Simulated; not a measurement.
# Nb on the Mg site in MgF₂: how the atoms around it move

Nb on the Mg site in MgF₂, a crystal with space group P4₂/mnm: charge state +1, in a supercell of 72 atoms. The atoms were relaxed with PBEsol.

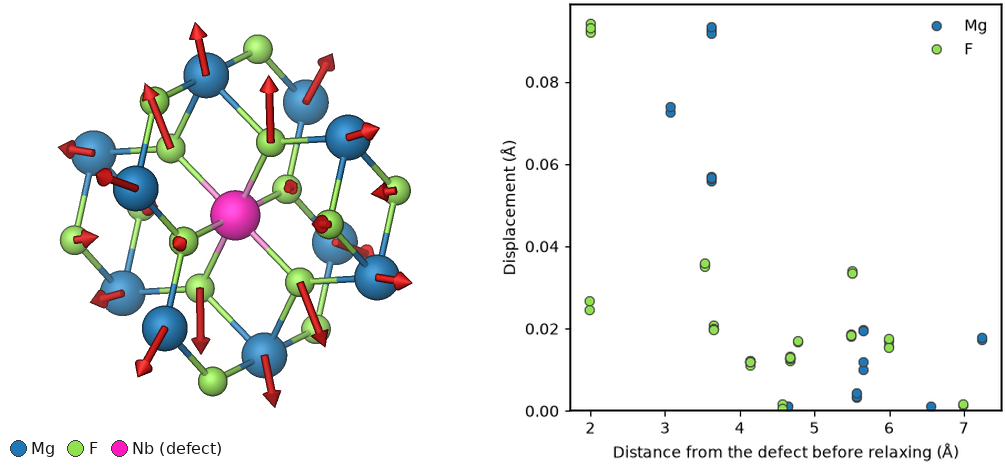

Left: the surroundings of the defect before relaxing, with arrows 16 times as long as the displacements. Right: how far each other atom moves.

The nearest neighbours of the Nb atom are six F. Their distance from it grows from 2.00 to 2.06 Å on average. They don't all do so alike: afterwards they lie between 2.02 and 2.09 Å away. The largest displacement of another atom is 0.09 Å; beyond 4.6 Å, half the shortest distance between a defect and its periodic image, no atom moves by more than 0.04 Å.

Measured cost: 79 s on 4 threads of Intel Xeon 6975P-C (Granite Rapids), shared host (relaxation of atoms, PBEsol, Mg23NbF48, 72 atoms, charge +1, k-mesh 1×1×1, cutoff 420 eV).
